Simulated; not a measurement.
# ZnO: conductivity and thermopower by direction

Zincite (ZnO), hexagonal, space group P6₃mc (No. 186), a = 3.249 Å and c = 5.206 Å. The plot compares the c axis with directions perpendicular to it, at 300 K. The bands were computed in Quantum ESPRESSO with PBE on 18 × 18 × 10 k-points. The curves assume rigid bands and one relaxation time τ for all carriers.

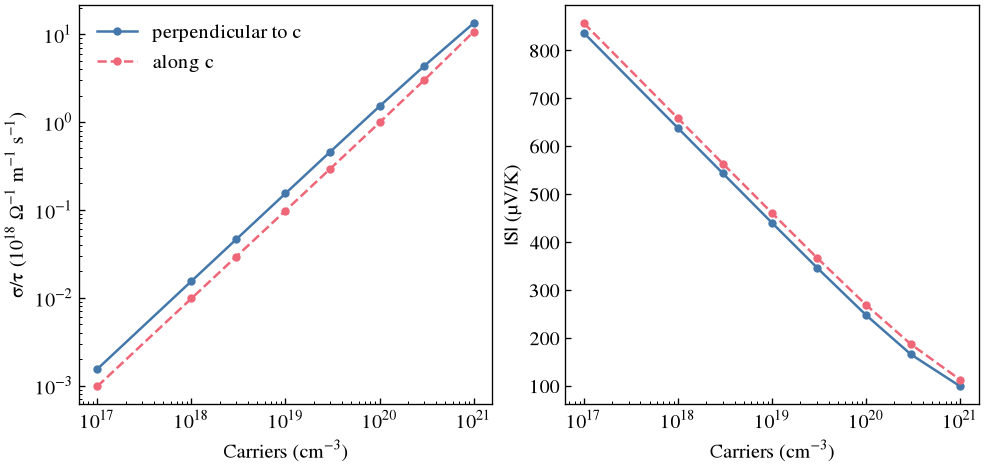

At 10²⁰ holes per cm³ σ/τ is 1.5 times as large perpendicular to c as along it, while |S| differs by 21 µV/K (247 perpendicular to c, 268 along it). The ratio is that of σ/τ; a relaxation time that depends on direction would change it.

Measured cost of this study's runs, whether or not they are used above (ZnO, 4 atoms), on shared hosts:

| program | run | level | k-mesh | cutoff | dense mesh | hardware | runs | wall time |
| --- | --- | --- | --- | --- | --- | --- | --- | --- |
| Quantum ESPRESSO's pw.x | SCF | PBE | 6×6×4 | 84 Ry | – | 8 MPI ranks of Arm Neoverse N1 | 1 | 12 s |
| Quantum ESPRESSO's pw.x | SCF | PBE | 9×9×6 | 84 Ry | – | 8 MPI ranks of Arm Neoverse N1 | 1 | 30 s |
| Quantum ESPRESSO's pw.x | states at fixed density | PBE | 24×24×12 | 84 Ry | 24×24×12 | 8 MPI ranks of Arm Neoverse N1 | 1 | 1.7 min |
| Quantum ESPRESSO's pw.x | bands at fixed density | PBE | – | 84 Ry | – | 8 MPI ranks of Arm Neoverse N1 | 7 | 2.5 to 30 s each |
| BoltzTraP2 | BoltzTraP2 interpolation and integration | PBE | – | – | 24×24×12 | 8 threads of Arm Neoverse N1 | 1 | 11 s |
| Quantum ESPRESSO's pw.x | relaxation of atoms | PBE | 9×9×4 | 84 Ry | – | 8 MPI ranks of Arm Neoverse N1 | 6 | 61 s to 5.5 min each |
| Quantum ESPRESSO's pw.x | SCF | PBE, spin-orbit | 9×9×6 | 84 Ry | – | 8 MPI ranks of Arm Neoverse N1 | 1 | 1.7 min |
| Quantum ESPRESSO's pw.x | states at fixed density | PBE, spin-orbit | 18×18×8 | 84 Ry | 18×18×8 | 8 MPI ranks of Arm Neoverse N1 | 1 | 3.8 min |
| Quantum ESPRESSO's pw.x | bands at fixed density | PBE, spin-orbit | – | 84 Ry | – | 8 MPI ranks of Arm Neoverse N1 | 1 | 2.4 min |
| Quantum ESPRESSO's pw.x | SCF | PBE | 9×9×6 | 45 Ry | – | 8 MPI ranks of Arm Neoverse N1 | 1 | 13 s |
| Quantum ESPRESSO's pw.x | states at fixed density | PBE | 18×18×10 | 45 Ry | 18×18×10 | 8 MPI ranks of Arm Neoverse N1 | 1 | 22 s |
| Quantum ESPRESSO's pw.x | bands at fixed density | PBE | – | 45 Ry | – | 8 MPI ranks of Arm Neoverse N1 | 1 | 14 s |

Each time is that of one step. Some steps read the files of earlier runs, which need not all be listed here.

[This study's Quantum ESPRESSO runs used version 7.5.]
